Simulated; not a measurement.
# Formation energy of F_i in YF₃

An F interstitial, placed in a void with 4 neighbours (F_i) in YF₃ (Pnma), in a supercell of 64 atoms. The energies are PBEsol results of an electronic-structure code. Zero on the horizontal axis is the valence edge.

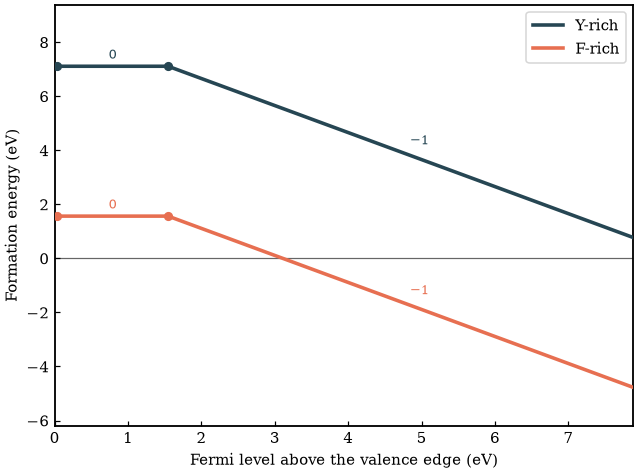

As the Fermi level rises through the gap, the lowest state goes +1 → 0 → −1. The transition levels are ε(+1/0) = 0.03 eV and ε(0/−1) = 1.54 eV above the valence edge. ε(+1/0) lies so close to a band edge that a cell of 64 atoms can't tell it from a shallow level. Going from Y-rich to F-rich conditions lowers all formation energies by 5.55 eV and leaves the transition levels where they are. Under F-rich conditions the energy falls below zero for some positions of the Fermi level, where the crystal would take up the defect by itself. Each limit is set by that element alone; where another compound of these elements is stable, the true range is narrower. Charge states from +1 to −1 were run. Only this site was run; in some charge states another one may be lower. Charged states carry corrections for the periodic images and the potential's zero, of up to 0.24 eV. PBEsol gives a gap of 7.89 eV, probably less than the measured one, and it can misplace deep levels by an eV or more.

Values given without a source come from calculations.

Wall times in the study that this comes from, which may hold more runs than are used here, all on 4 threads of Arm Neoverse V1, shared host:

| run | level | formula | atoms | charge | k-mesh | cutoff | runs | wall time |
| --- | --- | --- | --- | --- | --- | --- | --- | --- |
| relaxation of atoms | PBEsol | Y16F49 | 65 | -1 | 1×1×1 | 420 eV | 1 | 93 s |
| relaxation of atoms | PBEsol, spin-polarised | Y16F49 | 65 | 0 | 1×1×1 | 420 eV | 1 | 9.7 min |
| relaxation of atoms | PBEsol | Y16F49 | 65 | +1 | 1×1×1 | 420 eV | 1 | 3.4 min |
| relaxation of atoms | PBEsol, spin-polarised | Y16F49 | 65 | +1 | 1×1×1 | 420 eV | 1 | 4.3 min |
| relaxation of atoms | PBEsol | YF3 | 32 | 0 | 1×1×2 | 420 eV | 1 | 6 s |
| SCF and bands | PBEsol | YF3 | 16 | 0 | 5×4×6 | 420 eV | 2 | 48 to 49 s each |
| SCF, from a saved state | PBEsol | Y16F49 | 65 | -1 | 2×2×2 | 420 eV | 1 | 67 s |
| SCF, from a saved state | PBEsol, spin-polarised | Y16F49 | 65 | 0 | 2×2×2 | 420 eV | 3 | 3.7 to 4.9 min each |
| SCF and fields at the nuclei, from a saved state | PBEsol, spin-polarised | Y16F49 | 65 | 0 | 2×2×2 | 420 eV | 1 | 3.3 min |
| SCF, from a saved state | PBEsol | Y16F49 | 65 | +1 | 2×2×2 | 420 eV | 1 | 70 s |
| SCF and fields at the nuclei, from a saved state | PBEsol, spin-polarised | Y16F49 | 65 | +1 | 2×2×2 | 420 eV | 1 | 3.2 min |
| SCF | PBEsol | YF3 | 32 | 0 | 2×2×4 | 420 eV | 1 | 8.1 s |
| place-levels (post-processing) | PBEsol | Y16F49 | 65 | 0 | – | – | 1 | 0.48 s |

Each time is that of one step. Some steps read the files of earlier runs, which need not all be listed here.
